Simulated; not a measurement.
**V_Mg in MgF2 (P4_2/mnm), charge 0**

Aim: the structure, spin and electronic states of V_Mg in MgF2 (P4_2/mnm) with charge 0. The model is a cell of 72 host atoms with 1 Mg taken out.

Main program and level: unnamed code; plane-wave PAW DFT, PBEsol and r2SCAN; relaxation and single points of a defect supercell.

## Step 1: Starting point

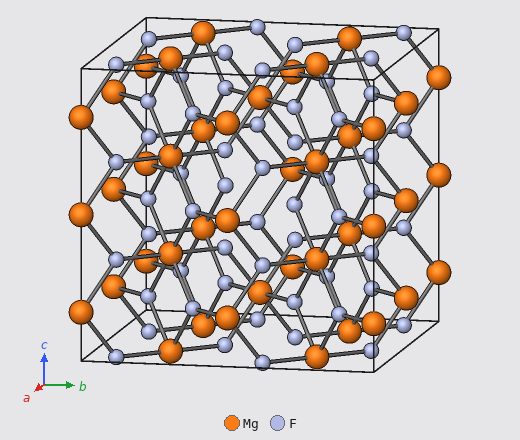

Start, viewed slightly off an axis; magnesium orange, fluorine light blue. Some periodic images of atoms are drawn too.

The cell holds 71 atoms: 23 Mg and 48 F. Cell: a = 9.279 Å, b = 9.279 Å, c = 9.191 Å, α = 90.0°, β = 90.0°, γ = 90.0°. It derives from MgF2 (space group P4_2/mnm). Nearest the centre at fractional (0.500, 0.500, 0.667): F15 at 1.99 Å, F70 at 1.99 Å, F48 at 2.00 Å, F28 at 2.00 Å, F54 at 2.00 Å, F34 at 2.00 Å, Mg62 at 3.06 Å, Mg56 at 3.06 Å.

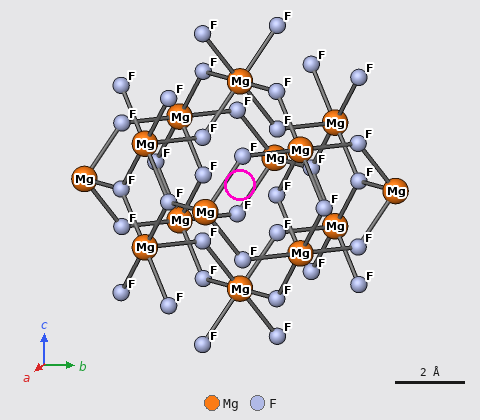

The atoms within 5 Å of the centre. A ring marks the centre wherever it is empty.

Screening for the image-charge correction: ε∞ = (2.03, 2.03, 2.06), ε0 = (5.73, 5.73, 4.84), from a response run on this crystal (DFPT, PBEsol) at that run's own cell.

The cell's shortest repeat is 9.2 Å.

The run is spin-polarised, with the moment locked to 2 μB.

## Step 2: Geometry, PBEsol

Each atom starts 0.05 Å or so off its site in a random direction: a symmetric start keeps its symmetry, and would miss off-centre moves and Jahn–Teller distortions. Forces are taken at one point at (¼, ¼, ¼). The moment is locked at 2 μB to get this spin state; other moments, where tried, are runs of their own.

q0_M2.relax/input.yaml

```yaml
crystal:
  lattice:
    - [9.27873723, 0.0, 0.0]
    - [0.0, 9.27873723, 0.0]
    - [0.0, 0.0, 9.19092355]
  atoms:
    - { symbol: Mg, position: [0.25, 0.25, 0.16666667] }
    - { symbol: Mg, position: [0.0, 0.0, 0.0] }
    - { symbol: F, position: [0.34826869, 0.34826869, 0.0] }
    - { symbol: F, position: [0.40173131, 0.09826869, 0.16666667] }
    - { symbol: F, position: [0.15173131, 0.15173131, 0.0] }
    - { symbol: F, position: [0.09826869, 0.40173131, 0.16666667] }
    - { symbol: Mg, position: [0.25, 0.25, 0.5] }
    - { symbol: Mg, position: [0.0, 0.0, 0.33333333] }
    - { symbol: F, position: [0.34826869, 0.34826869, 0.33333333] }
    - { symbol: F, position: [0.40173131, 0.09826869, 0.5] }
    - { symbol: F, position: [0.15173131, 0.15173131, 0.33333333] }
    - { symbol: F, position: [0.09826869, 0.40173131, 0.5] }
    - { symbol: Mg, position: [0.25, 0.25, 0.83333333] }
    - { symbol: Mg, position: [0.0, 0.0, 0.66666667] }
    - { symbol: F, position: [0.34826869, 0.34826869, 0.66666667] }
    - { symbol: F, position: [0.40173131, 0.09826869, 0.83333333] }
    - { symbol: F, position: [0.15173131, 0.15173131, 0.66666667] }
    - { symbol: F, position: [0.09826869, 0.40173131, 0.83333333] }
    - { symbol: Mg, position: [0.25, 0.75, 0.16666667] }
    - { symbol: Mg, position: [0.0, 0.5, 0.0] }
    - { symbol: F, position: [0.34826869, 0.84826869, 0.0] }
    - { symbol: F, position: [0.40173131, 0.59826869, 0.16666667] }
    - { symbol: F, position: [0.15173131, 0.65173131, 0.0] }
    - { symbol: F, position: [0.09826869, 0.90173131, 0.16666667] }
    - { symbol: Mg, position: [0.25, 0.75, 0.5] }
    - { symbol: Mg, position: [0.0, 0.5, 0.33333333] }
    - { symbol: F, position: [0.34826869, 0.84826869, 0.33333333] }
    - { symbol: F, position: [0.40173131, 0.59826869, 0.5] }
    - { symbol: F, position: [0.15173131, 0.65173131, 0.33333333] }
    - { symbol: F, position: [0.09826869, 0.90173131, 0.5] }
    - { symbol: Mg, position: [0.25, 0.75, 0.83333333] }
    - { symbol: Mg, position: [0.0, 0.5, 0.66666667] }
    - { symbol: F, position: [0.34826869, 0.84826869, 0.66666667] }
    - { symbol: F, position: [0.40173131, 0.59826869, 0.83333333] }
    - { symbol: F, position: [0.15173131, 0.65173131, 0.66666667] }
    - { symbol: F, position: [0.09826869, 0.90173131, 0.83333333] }
    - { symbol: Mg, position: [0.75, 0.25, 0.16666667] }
    - { symbol: Mg, position: [0.5, 0.0, 0.0] }
    - { symbol: F, position: [0.84826869, 0.34826869, 0.0] }
    - { symbol: F, position: [0.90173131, 0.09826869, 0.16666667] }
    - { symbol: F, position: [0.65173131, 0.15173131, 0.0] }
    - { symbol: F, position: [0.59826869, 0.40173131, 0.16666667] }
    - { symbol: Mg, position: [0.75, 0.25, 0.5] }
    - { symbol: Mg, position: [0.5, 0.0, 0.33333333] }
    - { symbol: F, position: [0.84826869, 0.34826869, 0.33333333] }
    - { symbol: F, position: [0.90173131, 0.09826869, 0.5] }
    - { symbol: F, position: [0.65173131, 0.15173131, 0.33333333] }
    - { symbol: F, position: [0.59826869, 0.40173131, 0.5] }
    - { symbol: Mg, position: [0.75, 0.25, 0.83333333] }
    - { symbol: Mg, position: [0.5, 0.0, 0.66666667] }
    - { symbol: F, position: [0.84826869, 0.34826869, 0.66666667] }
    - { symbol: F, position: [0.90173131, 0.09826869, 0.83333333] }
    - { symbol: F, position: [0.65173131, 0.15173131, 0.66666667] }
    - { symbol: F, position: [0.59826869, 0.40173131, 0.83333333] }
    - { symbol: Mg, position: [0.75, 0.75, 0.16666667] }
    - { symbol: Mg, position: [0.5, 0.5, 0.0] }
    - { symbol: F, position: [0.84826869, 0.84826869, 0.0] }
    - { symbol: F, position: [0.90173131, 0.59826869, 0.16666667] }
    - { symbol: F, position: [0.65173131, 0.65173131, 0.0] }
    - { symbol: F, position: [0.59826869, 0.90173131, 0.16666667] }
    - { symbol: Mg, position: [0.75, 0.75, 0.5] }
    - { symbol: Mg, position: [0.5, 0.5, 0.33333333] }
    - { symbol: F, position: [0.84826869, 0.84826869, 0.33333333] }
    - { symbol: F, position: [0.90173131, 0.59826869, 0.5] }
    - { symbol: F, position: [0.65173131, 0.65173131, 0.33333333] }
    - { symbol: F, position: [0.59826869, 0.90173131, 0.5] }
    - { symbol: Mg, position: [0.75, 0.75, 0.83333333] }
    - { symbol: F, position: [0.84826869, 0.84826869, 0.66666667] }
    - { symbol: F, position: [0.90173131, 0.59826869, 0.83333333] }
    - { symbol: F, position: [0.65173131, 0.65173131, 0.66666667] }
    - { symbol: F, position: [0.59826869, 0.90173131, 0.83333333] }
  host:
    repeats: [2, 2, 3]
    atoms:
      - { symbol: Mg, position: [0.5, 0.5, 0.5] }
      - { symbol: Mg, position: [0.0, 0.0, 0.0] }
      - { symbol: F, position: [0.69653738, 0.69653738, 0.0] }
      - { symbol: F, position: [0.80346262, 0.19653738, 0.5] }
      - { symbol: F, position: [0.30346262, 0.30346262, 0.0] }
      - { symbol: F, position: [0.19653738, 0.80346262, 0.5] }
basis:
  ecutwfc: 420
  xc_grid: 2
hamiltonian:
  xc: pbesol
  pseudopotentials: { kind: paw, paw: { folder: soft_1 }, xc_functional: pbe }
kpoints:
  mp_grid: { grid: [1, 1, 1], shift: [0.25, 0.25, 0.25] }
magnetization:
  spin_polarized: true
  initial_magnetization: 2
  spin_locking: { lock_magnetization: hard }
scf:
  occupations: { method: fixed }
  max_iter: 80
output:
  forces: true
  charged_corrections:
    epsilon: [2.03, 2.03, 2.06]
    static_epsilon: [5.73, 5.73, 4.84]
    defect_position: [0.5, 0.5, 0.666667]
relax:
  f_tol: 0.02
  max_steps: 80
  random_displacement: { amplitude: 0.05, seed: 6146 }
checkpoint:
  write: "../q0_M2.relax.run"
  compress: false
  write_wavefunctions: true
  write_every: 100000
```

Run with:

```
dft run input.yaml --threads 4 --pin off --max-ram 15073MiB --backend cpu --events-out ev --progress --plain --runs-dir out
```

Numbers of over 12 decimals in the logs are rounded to 6 here.

Output:

```text
[... repeated set-up lines and file paths are left out, and long positions are rounded to six places ...]
Engine: dft, aarch64-unknown-linux-gnu
Pseudopotentials: kind: paw
Pseudopotential: Mg, paw, valence charge 10, recommended cutoff 420 eV (normal), soft_1/Mg.paw
Pseudopotential: F, paw, valence charge 7, recommended cutoff 420 eV (normal), soft_1/F.paw
Functional definition: PBEsol
  exchange = pbesol_x
  correlation = pbesol_c
Crystal: 71 atoms, lattice volume = 791.292 Å³
Basis set: ecut = 420 eV, 15483 PW (Γ), exchange–correlation on 128×128×128 points (8 copies of the dense FFT grid, shifted against one another)
Bands: 355, of which v1, the nominal top of the filled ones, is band 283 counted from 1 (282 counted from 0)
Symmetry: 1 space group operations
k-points: 1
Non-local potential: Mg, projectors of the file, l = 0: 3, l = 1: 2, l = 2: 1
Non-local potential: F, projectors of the file, l = 0: 2, l = 1: 2, l = 2: 1
PAW form: soft (Blöchl's): semilocal exchange-correlation on the pseudo side does not see the compensation charge
PAW frozen core: Mg, regenerated for the run's functional, and the local potential with it (the file was generated under x = pbe(κ = 0.804, μ = 0.219515), c = pbe(β = 0.066725))
PAW frozen core: F, regenerated for the run's functional, and the local potential with it (the file was generated under x = pbe(κ = 0.804, μ = 0.219515), c = pbe(β = 0.066725))
PAW one-centre angular grid: Mg, 110 points (default); XC on 64 Gauss nodes
PAW one-centre angular grid: F, 110 points (default); XC on 64 Gauss nodes
Initial density: superposition of atomic densities (chi_scale 0.1, normalization cell, long waves kept (reshape's long-wave potential 0.65 eV rms))
Starting moments: Σ|m| = 2 μB on 71 of 71 sites
Initial wavefunctions: pseudopotential atomic-orbital guess
Functional: x = pbesol(κ = 0.804, μ = 0.123457), c = pbesol(β = 0.046)
SCF iter   1: F=—  HF=-82532.799232 eV  |F-HF|=—  |Δ(HF+E_count)|=         —  Δρ=6.65e-2 (↑5.55e-2 ↓6.65e-2)  dr2=8.42e1  dr2_m=1.42e0  M=2.000 μB ∫|m|=2.142 μB  β_m=0.30  ethr=3.10e-3  ⟨swp⟩=5.0  Hψ=2106  notcnv=0  defer=136
preconditioner: auto → Resta (q_TF=auto, 2.580 Å⁻¹)  ε∞=3.0  [insulator: Δε(μ)=0.070 eV  Ē_g=18.072 eV  n_scr=250 (ndim 8)  ℏωp=25.8 eV  f_vac=0.011  ε∞_Penn≈3.0]
spin=Collinear: Resta preconditioning applied to the charge; magnetization (m = ρ↑ − ρ↓) channel mixes plain (no charge-response kernel on spin).
SCF iter   2: F=—  HF=-82515.293993 eV  |F-HF|=—  |Δ(HF+E_count)|=    1.75e1  Δρ=5.03e-2 (↑3.28e-2 ↓5.03e-2)  dr2=4.41e1  dr2_m=2.24e0  M=2.000 μB ∫|m|=2.170 μB  β_m=0.43  ethr=3.10e-3  ⟨swp⟩=2.0  Hψ=1284  notcnv=0  defer=138
SCF iter   3: F=—  HF=-82510.613420 eV  |F-HF|=—  |Δ(HF+E_count)|=    4.68e0  Δρ=4.40e-2 (↑2.12e-2 ↓4.40e-2)  dr2=2.91e1  dr2_m=2.03e0  M=2.000 μB ∫|m|=2.184 μB  β_m=0.45  ethr=3.10e-3  ⟨swp⟩=2.0  Hψ=1283  notcnv=0  defer=138
SCF iter   4: F=—  HF=-82507.663566 eV  |F-HF|=—  |Δ(HF+E_count)|=    2.95e0  Δρ=4.61e-2 (↑9.86e-3 ↓4.61e-2)  dr2=2.01e1  dr2_m=3.23e0  M=2.000 μB ∫|m|=2.224 μB  β_m=0.45  ethr=3.10e-3  ⟨swp⟩=2.5  Hψ=966  notcnv=0  defer=138
SCF iter   5: F=—  HF=-82506.477255 eV  |F-HF|=—  |Δ(HF+E_count)|=    1.19e0  Δρ=4.91e-2 (↑7.99e-3 ↓4.91e-2)  dr2=2.74e1  dr2_m=3.87e0  M=2.000 μB ∫|m|=2.221 μB  β_m=0.40  ethr=3.10e-3  ⟨swp⟩=2.0  Hψ=1056  notcnv=0  defer=138
SCF iter   6: F=—  HF=-82506.723768 eV  |F-HF|=—  |Δ(HF+E_count)|=   2.47e-1  Δρ=5.17e-2 (↑6.63e-3 ↓5.17e-2)  dr2=2.95e1  dr2_m=4.17e0  M=2.000 μB ∫|m|=2.252 μB  β_m=0.29  ethr=3.10e-3  ⟨swp⟩=2.0  Hψ=959  notcnv=0  defer=138
SCF iter   7: F=—  HF=-82505.798013 eV  |F-HF|=—  |Δ(HF+E_count)|=   9.26e-1  Δρ=4.69e-2 (↑5.08e-3 ↓4.69e-2)  dr2=2.39e1  dr2_m=3.65e0  M=2.000 μB ∫|m|=2.228 μB  β_m=0.65  ethr=3.10e-3  ⟨swp⟩=2.5  Hψ=598  notcnv=0  defer=139
SCF iter   8: F=—  HF=-82505.158077 eV  |F-HF|=—  |Δ(HF+E_count)|=   6.40e-1  Δρ=3.83e-2 (↑3.07e-3 ↓3.83e-2)  dr2=1.55e1  dr2_m=2.50e0  M=2.000 μB ∫|m|=2.204 μB  β_m=0.49  ethr=3.10e-3  ⟨swp⟩=1.5  Hψ=760  notcnv=0  defer=137
SCF iter   9: F=—  HF=-82505.017546 eV  |F-HF|=—  |Δ(HF+E_count)|=   1.41e-1  Δρ=3.78e-2 (↑1.72e-3 ↓3.78e-2)  dr2=1.56e1  dr2_m=2.50e0  M=2.000 μB ∫|m|=2.208 μB  β_m=0.33  ethr=2.75e-3  ⟨swp⟩=2.5  Hψ=583  notcnv=0  defer=136
SCF iter  10: F=—  HF=-82505.050977 eV  |F-HF|=—  |Δ(HF+E_count)|=   3.34e-2  Δρ=3.48e-2 (↑1.94e-3 ↓3.48e-2)  dr2=1.30e1  dr2_m=2.13e0  M=2.000 μB ∫|m|=2.193 μB  β_m=0.24  ethr=2.75e-3  ⟨swp⟩=1.5  Hψ=578  notcnv=0  defer=136
SCF iter  11: F=—  HF=-82504.725945 eV  |F-HF|=—  |Δ(HF+E_count)|=   3.25e-1  Δρ=2.26e-2 (↑1.62e-3 ↓2.26e-2)  dr2=5.44e0  dr2_m=8.65e-1  M=2.000 μB ∫|m|=2.150 μB  β_m=0.23  ethr=2.29e-3  ⟨swp⟩=1.5  Hψ=578  notcnv=0  defer=134
SCF iter  12: F=—  HF=-82504.628856 eV  |F-HF|=—  |Δ(HF+E_count)|=   9.71e-2  Δρ=1.23e-2 (↑1.26e-3 ↓1.23e-2)  dr2=1.18e0  dr2_m=2.76e-1  M=2.000 μB ∫|m|=2.119 μB  β_m=0.31  ethr=9.61e-4  ⟨swp⟩=2.0  Hψ=761  notcnv=0  defer=136
SCF iter  13: F=—  HF=-82504.608283 eV  |F-HF|=—  |Δ(HF+E_count)|=   2.06e-2  Δρ=1.28e-2 (↑1.02e-3 ↓1.28e-2)  dr2=1.41e0  dr2_m=3.12e-1  M=2.000 μB ∫|m|=2.119 μB  β_m=0.10  ethr=2.09e-4  ⟨swp⟩=1.5  Hψ=578  notcnv=0  defer=134
[...]
SCF iter  35: F=—  HF=-82504.571256 eV  |F-HF|=—  |Δ(HF+E_count)|=   4.52e-8  Δρ=2.34e-5 (↑1.73e-6 ↓2.34e-5)  dr2=4.28e-6  dr2_m=9.78e-7  M=2.000 μB ∫|m|=2.111 μB  β_m=0.18  ethr=1.77e-9  ⟨swp⟩=2.0  Hψ=1027  notcnv=0
SCF iter  36: F=—  HF=-82504.571256 eV  |F-HF|=—  |Δ(HF+E_count)|=   7.58e-9  Δρ=1.36e-5 (↑1.07e-6 ↓1.36e-5)  dr2=1.44e-6  dr2_m=3.37e-7  M=2.000 μB ∫|m|=2.111 μB  β_m=0.13  ethr=7.56e-10  ⟨swp⟩=2.0  Hψ=1050  notcnv=0
SCF iter  37: F=-82504.571256 eV  HF=-82504.571256 eV  |F-HF|=5.14e-8  |Δ(HF+E_count)|=   3.22e-9  Δρ=3.54e-6 (↑7.76e-7 ↓3.54e-6)  dr2=8.91e-8  dr2_m=2.07e-8  M=2.000 μB ∫|m|=2.111 μB  ethr=2.54e-10  ⟨swp⟩=2.0  Hψ=914  notcnv=0
SCF 1 converged in 37 iterations: F = -82504.571256 eV  dr2 = 8.91e-8
  greatest PAW one-centre occupation: 1.000 electrons in one spin orbital (limit 2), on the Mg atom at site 36 (counted from 0), in its partial waves of l = 0
relax step   1: F+E_penalty+E_count = -82504.57125618 eV  Δ(F+E_penalty+E_count) = +0.000e0 eV  max|allowed force component| = 8.105e-1 eV/Å  Δτ_max = 0.0000 Å  (37 SCF iters, dr2 threshold 1.00e-5 eV, accepted)
[...]
relax step   2: F+E_penalty+E_count = -82505.03437492 eV  Δ(F+E_penalty+E_count) = -4.631e-1 eV  max|allowed force component| = 6.837e-1 eV/Å  Δτ_max = 0.0771 Å  (27 SCF iters, dr2 threshold 4.11e-5 eV, accepted)
relax step   3: F+E_penalty+E_count = -82505.48869735 eV  Δ(F+E_penalty+E_count) = -4.543e-1 eV  max|allowed force component| = 1.204e-1 eV/Å  Δτ_max = 0.1564 Å  (21 SCF iters, dr2 threshold 2.92e-5 eV, accepted)
relax step   4: F+E_penalty+E_count = -82505.49779493 eV  Δ(F+E_penalty+E_count) = -9.098e-3 eV  max|allowed force component| = 2.512e-2 eV/Å  Δτ_max = 0.0268 Å  (23 SCF iters, dr2 threshold 9.06e-7 eV, accepted)
[...]
relax step   5: F+E_penalty+E_count = -82505.49830481 eV  Δ(F+E_penalty+E_count) = -5.099e-4 eV  max|allowed force component| = 1.938e-2 eV/Å  Δτ_max = 0.0134 Å  (27 SCF iters, accepted)
NSCF: frozen V_eff on 1 k-points
the band table was solved once a step of the walk had ended and its energy, with any forces and stress, was formed, with the checks that follow a solve (3033 applications of the Hamiltonian). They found nothing against the state; [...]
SCF converged after 27 iterations
Stability checked in part: among states of this total moment the steps that led to this state did not find it unstable. No probe was made; neither looks for a lower state of another moment (fixed_total_moment; see scf.lower_state_search)
Magnetization: 2.0000 μB (284.0000 up, 282.0000 down)
Absolute magnetization: 2.1233 μB (∫|ρ↑−ρ↓|, with the PAW one-centre terms)
Spin contamination: 0.0020 ħ² per cell (⟨S²⟩ above its minimum at these occupations)
Per-site moments (μB) at R_I (Å): [(-0.000139853, 0.820771), (-3.504636128115635e-5, 0.821650), (0.024668, 0.820797), [... 68 left out ...]
Free energy (F): -82505.498305 eV
Harris-Foulkes:  -82505.498305 eV  (|F-HF|=4.44e-9)
Internal energy: -82505.498305 eV  (E = F + TS)
E sigma→0 (E₀):  -82505.498305 eV
Fermi energy:    1.839097 (↑ 1.734250, ↓ 1.839097) eV
--- Per-component energies (eV) ---
  E_band       = -9714.401275
  E_kinetic    = 11162.363841
  E_local      = -65973.790368  (includes V_loc(G=0)·N_el)
  E_nonlocal   = 8694.112768
  E_hartree    = 23192.600770
  E_xc         = -4274.436884
  E_vxc        = -5520.490897  (∫ρ·V_xc dr)
  E_paw        = -16179.700692  (= ΣΔE_a)
  E_vpaw       = -4461.828353  (= ΣTr[D̂ρ^β])
  E_aug_tail   = 0.029904  (compensation charges beyond the density's cutoff)
  E_ewald      = -39130.068724
  E_core_change = 3.391081  (= ΣΔE_core)
  E_smearing   = -0.000000  (= −TS)
  E_closure    = 0.000000  (closes the sum)
  Σ components = -82505.498305   (vs F -82505.498305, Δ=0.00e0)
--- Forces (eV/Å), atoms counted from 1 ---
  atom   1  Mg    -0.00350264     0.00312097     0.00645390
  atom   2  Mg    -0.00460002    -0.00191399     0.00258767
  [... 12 atoms left out ...]
  atom  15  F      0.00379381    -0.01048582    -0.00780552
  [... 12 atoms left out ...]
  atom  28  F      0.00055434     0.00643522     0.00066186
  [... 4 atoms left out ...]
  atom  33  F     -0.00128695     0.00254226     0.00527461
  atom  34  F     -0.00484109     0.00214415    -0.00218011
  atom  35  F     -0.00099864     0.00077410     0.00176348
  [... 12 atoms left out ...]
  atom  48  F      0.00257991     0.00410868    -0.00309840
  [... 5 atoms left out ...]
  atom  54  F     -0.00612860     0.00200909     0.00474654
  [... 1 atom left out ...]
  atom  56  Mg    -0.00289320    -0.00241232    -0.00284621
  [... 5 atoms left out ...]
  atom  62  Mg    -0.00085035     0.00592091    -0.00121920
  [... 7 atoms left out ...]
  atom  70  F      0.00915317    -0.00635192     0.01251427
  [... 1 atom left out ...]
  max |Σ_I F_I| component: 3.08e-5 eV/Å
--- Band table (eV) ---
  k-point 0 ↑: bands = ["-68.6341", "-68.6337", "-68.6312", "-68.6305", [... 347 left out ...] "17.5718", "17.6234", "17.6783", "17.6868"]
  k-point 0 ↓: bands = ["-68.6342", "-68.6338", "-68.6313", "-68.6307", [... 347 left out ...] "17.5815", "17.6407", "17.6898", "17.6968"]
--- Relaxed structure (5 steps of the walk, 5 accepted, 0 SCFs on fresh bases) ---
  F+E_penalty+E_count = -82505.49830481 eV   max|allowed force component| = 1.938e-2 eV/Å
  atoms:
    - { symbol: Mg, position: [0.249780, 0.250166, 0.166860] }
    - { symbol: Mg, position: [0.000577, 0.000746, 0.000270] }
    [... 12 atoms left out ...]
    - { symbol: F, position: [0.347280, 0.348478, 0.666130] }
    [... 12 atoms left out ...]
    - { symbol: F, position: [0.396135, 0.607535, 0.481476] }
    [... 4 atoms left out ...]
    - { symbol: F, position: [0.346203, 0.852716, 0.666692] }
    - { symbol: F, position: [0.393198, 0.605052, 0.852134] }
    - { symbol: F, position: [0.148784, 0.655349, 0.666605] }
    [... 12 atoms left out ...]
    - { symbol: F, position: [0.607928, 0.395891, 0.481365] }
    [... 5 atoms left out ...]
    - { symbol: F, position: [0.605045, 0.393442, 0.851936] }
    [... 1 atom left out ...]
    - { symbol: Mg, position: [0.500604, 0.500693, -0.001945] }
    [... 5 atoms left out ...]
    - { symbol: Mg, position: [0.500325, 0.500133, 0.335473] }
    [... 7 atoms left out ...]
    - { symbol: F, position: [0.652444, 0.653801, 0.667354] }
    [... 1 atom left out ...]
```

Elapsed: 5.3 min, on 4 threads of Arm Neoverse V1, shared host; peak memory 3.1 GiB; 21 min of CPU time.

(Part 1 of 2 ends here.)

[Logs are printed without paths, hosts, clocks, repeated set-up lines and the standing remarks that a program may print on its own settings, such as how far it seeks lower states.]

[Hosts, paths, dates, database ids (printed as entryN), source tags and the programs' standing remarks are cut or masked in the printed files.]

[A defect's name tells the site on which it was built; relaxed atoms can leave that site.]

[For some hosts the program warned that the k-mesh of the response run may be too coarse for force constants and the static dielectric constant; such warnings are not shown here.]
